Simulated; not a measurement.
## Run report: Li$_{2}$Se, single-point calculation

- system: Li$_{2}$Se (Cm, 3 atoms in the cell)
- method: DFT PBE, scalar-relativistic, plane waves, PAW, no spin polarisation

The structure derives from an entry of the Crystallography Open Database. It belongs to a series of runs on one base structure; here: atom 1 (Li) moved by (-0.450, -0.225) A along [1 1 0] and z. Figures and captions count atoms from 1; the log counts them from 0 in places.

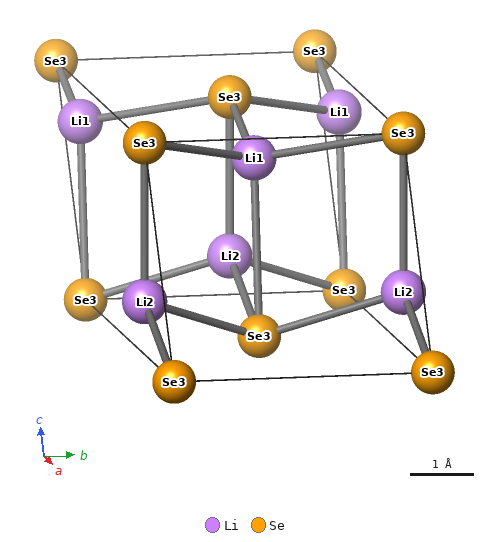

The structure as given in the input (ball-and-stick view of the cell 2 times as large as that of the calculation, set on its symmetry axes, seen slightly off an axis; atoms are numbered from 1 in the order of the input). An atom can appear more than once, as a periodic image.

**Input**
```yaml
crystal:
  lattice:
    - [0.0, 3.0025, 3.0025]
    - [3.0025, 0.0, 3.0025]
    - [3.0025, 3.0025, 0.0]
  atoms:
    - { symbol: Li, position: [0.212531224, 0.212531224, 0.1814910736] }
    - { symbol: Li, position: [0.75, 0.75, 0.75] }
    - { symbol: Se, position: [0.0, 0.0, 0.0] }
basis:
  ecutwfc: 420
kpoints:
  mp_grid: { grid: [8, 8, 8] }
hamiltonian:
  xc: pbe
scf:
  occupations: { method: gaussian, width: 0.05 }
output:
  forces: true
  stress: true
  eigenvalues: true
  write_density: true
  write_potential: true
  elf: true
  volumetric_format: npy
```

Machine: 1 thread of Arm Neoverse V1, 24 GiB of memory available, shared host.

Launch command:
```bash
dft run input.yaml --threads 1 --pin off --max-ram 2560MiB --backend cpu --events-out ev --progress --plain --runs-dir out
```

**What the program printed**
```
Engine: dft, aarch64-unknown-linux-gnu
Pseudopotentials: kind: paw
Pseudopotential: Li, paw, valence charge 3, recommended cutoff 420 eV (normal), Li.paw
Pseudopotential: Se, paw, valence charge 16, recommended cutoff 420 eV (normal), Se.paw
Functional definition: PBE
  parameter kappa = 0.804
  parameter beta = 0.06672455060314922
  exchange = pbe_x(kappa = kappa, mu = beta*pi^2/3)
  correlation = pbe_c(beta = beta)
Crystal: 3 atoms, lattice volume = 54.135 Å³
Basis set: ecut = 420 eV, 1067 PW (Γ), exchange–correlation on 60×60×60 points (8 copies of the dense FFT grid, shifted against one another)
Bands: 15, of which v1, the nominal top of the filled ones, is band 11 counted from 1 (10 counted from 0)
Symmetry: 2 space group operations
Space group: Cm (ITA 8), of the structure as read, at distance tolerance 3.8e-5 Å
k-points: 150 of 512 (time reversal used)
Non-local potential: Li, projectors of the file, l = 0: 3, l = 1: 2, l = 2: 1
Non-local potential: Se, projectors of the file, l = 0: 2, l = 1: 2, l = 2: 3, l = 3: 1
PAW form: soft (Blöchl's): semilocal exchange-correlation on the pseudo side does not see the compensation charge
PAW one-centre angular grid: Li, 110 points (default); XC on 64 Gauss nodes
PAW one-centre angular grid: Se, 590 points (default); XC on 64 Gauss nodes
Initial density: superposition of atomic densities (neutral atoms: chi_scale 0, normalization atom), corrected by the library's trained network
Initial wavefunctions: pseudopotential atomic-orbital guess
Functional: x = pbe(κ = 0.804, μ = 0.2195149727645171), c = pbe(β = 0.06672455060314922)
SCF iter   1: F=—  HF=-5881.787665 eV  |F-HF|=—  |Δ(HF+E_count)|=         —  Δρ=5.88e-4  dr2=1.68e-4  ethr=1.77e-3  ⟨swp⟩=5.8  Hψ=10658  notcnv=0
preconditioner: auto → none  [insulator: Δε(μ)=2.758 eV  Ē_g=10.350 eV  σ=0.050 eV  W_gap=1.00  n_scr=14 (ndim 8)  ℏωp=14.3 eV  f_vac=0.048  D(μ)=0.00/eV (n_scr^D=0)  ε∞_Penn≈2.9]
SCF iter   2: F=—  HF=-5881.787702 eV  |F-HF|=—  |Δ(HF+E_count)|=   3.69e-5  Δρ=4.57e-4  dr2=2.03e-4  ethr=7.62e-7  ⟨swp⟩=2.0  Hψ=5100  notcnv=0
SCF iter   3: F=—  HF=-5881.787669 eV  |F-HF|=—  |Δ(HF+E_count)|=   3.24e-5  Δρ=1.90e-4  dr2=3.06e-5  ethr=7.62e-7  ⟨swp⟩=2.3  Hψ=3157  notcnv=0
SCF iter   4: F=—  HF=-5881.787709 eV  |F-HF|=—  |Δ(HF+E_count)|=   3.94e-5  Δρ=1.23e-4  dr2=1.22e-5  ethr=1.39e-7  ⟨swp⟩=2.0  Hψ=3900  notcnv=0
SCF iter   5: F=—  HF=-5881.787705 eV  |F-HF|=—  |Δ(HF+E_count)|=   3.99e-6  Δρ=6.55e-5  dr2=3.34e-6  ethr=5.52e-8  ⟨swp⟩=1.6  Hψ=2567  notcnv=0
SCF iter   6: F=—  HF=-5881.787703 eV  |F-HF|=—  |Δ(HF+E_count)|=   1.30e-6  Δρ=2.69e-5  dr2=5.59e-7  ethr=1.52e-8  ⟨swp⟩=2.2  Hψ=3007  notcnv=0
SCF iter   7: F=-5881.787703 eV  HF=-5881.787703 eV  |F-HF|=4.61e-8  |Δ(HF+E_count)|=   2.28e-7  Δρ=7.75e-6  dr2=4.75e-8  ethr=4.55e-10  ⟨swp⟩=5.2  Hψ=12433  notcnv=0
SCF 1 converged in 7 iterations: F = -5881.787703 eV  dr2 = 4.75e-8
  greatest PAW one-centre occupation: 1.000 electrons in one spin orbital (limit 2), on the Li atom at site 0 (counted from 0), in its partial waves of l = 0
SCF converged after 7 iterations
Free energy (F): -5881.787703 eV
Harris-Foulkes:  -5881.787703 eV  (|F-HF|=4.61e-8)
Internal energy: -5881.787703 eV  (E = F + TS)
E sigma→0 (E₀):  -5881.787703 eV
Fermi energy:    4.922582 eV
--- Per-component energies (eV) ---
  E_band       = -590.571828
  E_kinetic    = 165.476207
  E_local      = -3043.900604  (includes V_loc(G=0)·N_el)
  E_nonlocal   = -662.924950
  E_hartree    = 1442.123449
  E_xc         = -127.506888
  E_vxc        = -128.266503  (∫ρ·V_xc dr)
  E_paw        = -1952.767532  (= ΣΔE_a)
  E_vpaw       = 194.806268  (= ΣTr[D̂ρ^β])
  E_aug_tail   = -0.000537  (compensation charges beyond the density's cutoff)
  E_ewald      = -1702.286848
  E_smearing   = -0.000000  (= −TS)
  E_closure    = 0.000000  (closes the sum)
  Σ components = -5881.787703   (vs F -5881.787703, Δ=0.00e0)
--- Forces (eV/Å), atoms counted from 1 ---
  atom   1  Li     1.45221618     1.45221618     1.42108200
  atom   2  Li    -0.19468948    -0.19468948    -0.12082949
  atom   3  Se    -1.25741580    -1.25741580    -1.30015831
  max |Σ_I F_I| component: 1.11e-4 eV/Å
--- Stress (GPa, compression-positive) ---
        3.150498       2.956746       3.211952
        2.956746       3.150498       3.211952
        3.211949       3.211949       3.310285
  P = ⅓ Tr σ = 3.2038 GPa (32.038 kbar)
--- Band table (eV; the first three rows and the last of 150) ---
  k-point 0: bands = ["-42.1899", "-42.1767", "-42.1746", "-42.1724", "-42.1721", "-41.3516", "-41.2980", "-8.0204", "2.8471", "3.5037", "3.5418", "6.6897", "8.9780", "9.1472", "9.4685"]
  k-point 1: bands = ["-42.1899", "-42.1766", "-42.1747", "-42.1724", "-42.1721", "-41.3508", "-41.2986", "-7.9722", "2.6325", "3.0161", "3.4310", "7.2343", "9.0704", "9.2612", "9.8554"]
  k-point 2: bands = ["-42.1900", "-42.1766", "-42.1748", "-42.1724", "-42.1721", "-41.3486", "-41.3002", "-7.8500", "1.6681", "2.7056", "3.2734", "7.9287", "9.0634", "9.7253", "10.4380"]
  k-point 149: bands = ["-42.1909", "-42.1765", "-42.1745", "-42.1724", "-42.1721", "-41.3493", "-41.2982", "-7.7278", "0.4755", "2.8691", "2.9536", "8.5351", "9.6862", "9.8586", "11.2934"]
```

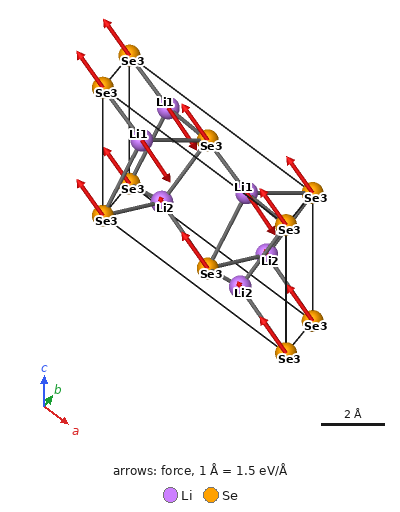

Forces on the atoms as red arrows (ball-and-stick view of the cell 2 times as large as that of the calculation, set on its symmetry axes, seen slightly off an axis; atoms are numbered from 1 in the order of the input). The largest act on Li1 (2.50 eV/Å); Se3 (2.20 eV/Å). The geometry is not a stationary point of this energy.

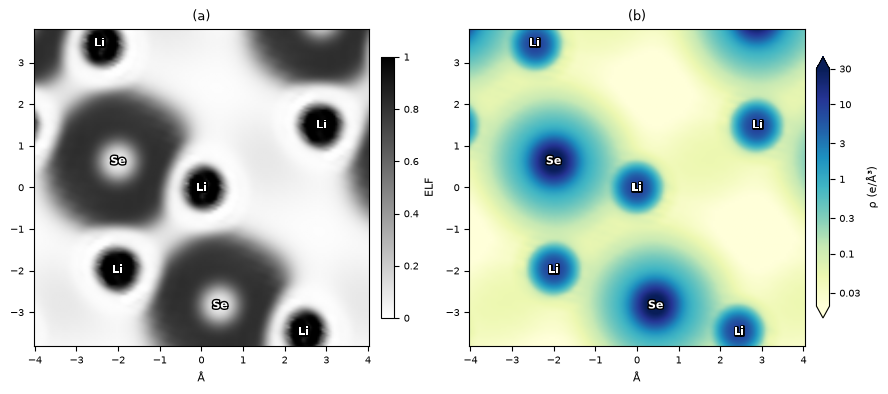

(a) ELF; (b) valence pseudo-density on the (010) plane of the conventional cell. Li–Se (2.10 Å): ρ is about 0.57 e/Å³ halfway; the ELF is about 0.80 at the midpoint. Away from the nuclei the density in this plane falls to 0.009 e/Å³ at its lowest. The strong features right at Li lie inside the PAW spheres (semicore, d or f shells) and say nothing about bonding. Core electrons are frozen (PAW), so the fields are smoothed inside the atomic spheres.

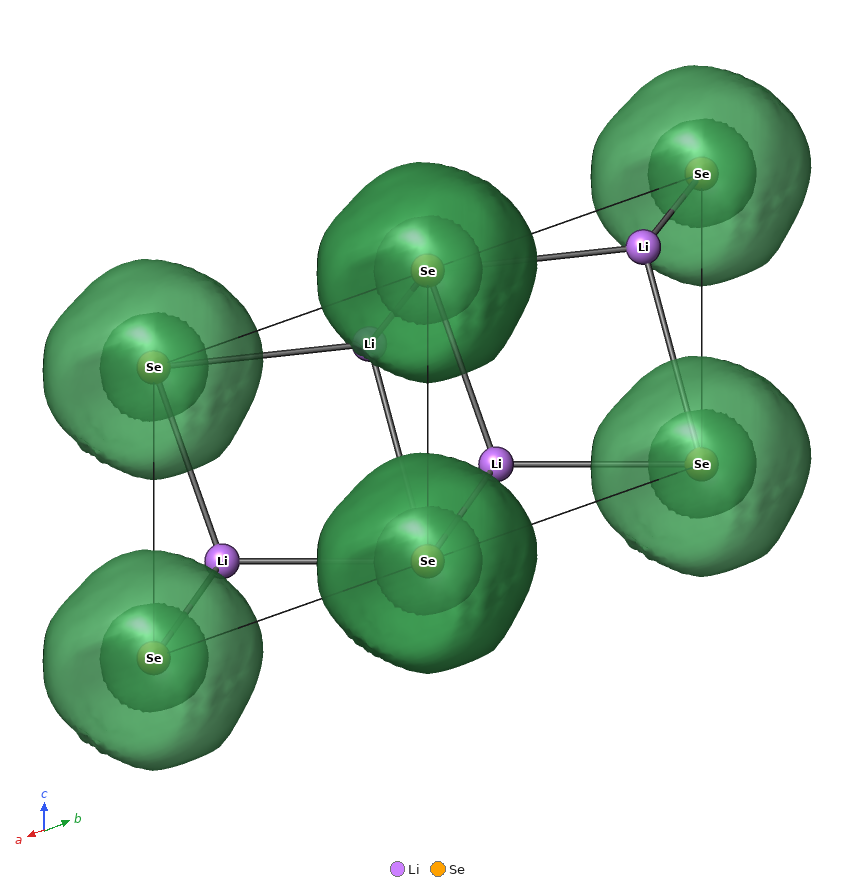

Isosurface of the ELF at 0.75 (green), seen along [110]. Only the valence region is drawn (cores and ρ < 0.01 e/Å³ removed). Sticks mark near contacts. The outline is the cell set on symmetry axes. Along the contacts the grid gives the following. Li–Se (2.10 Å): the ELF is about 0.80 at the midpoint.

**Key numbers**

- outcome: converged
- space group (tolerance 0.01 Å): Cm (8)
- electrons treated: 22
- free energy: −5881.7877 eV
- Fermi energy: 4.923 eV
- gap on the k-point mesh: 2.76 eV
- pressure: 3.20 GPa
- largest force (length of the vector): 2.497 eV/Å
- wall time: 15 s
- peak memory: 0.42 GiB
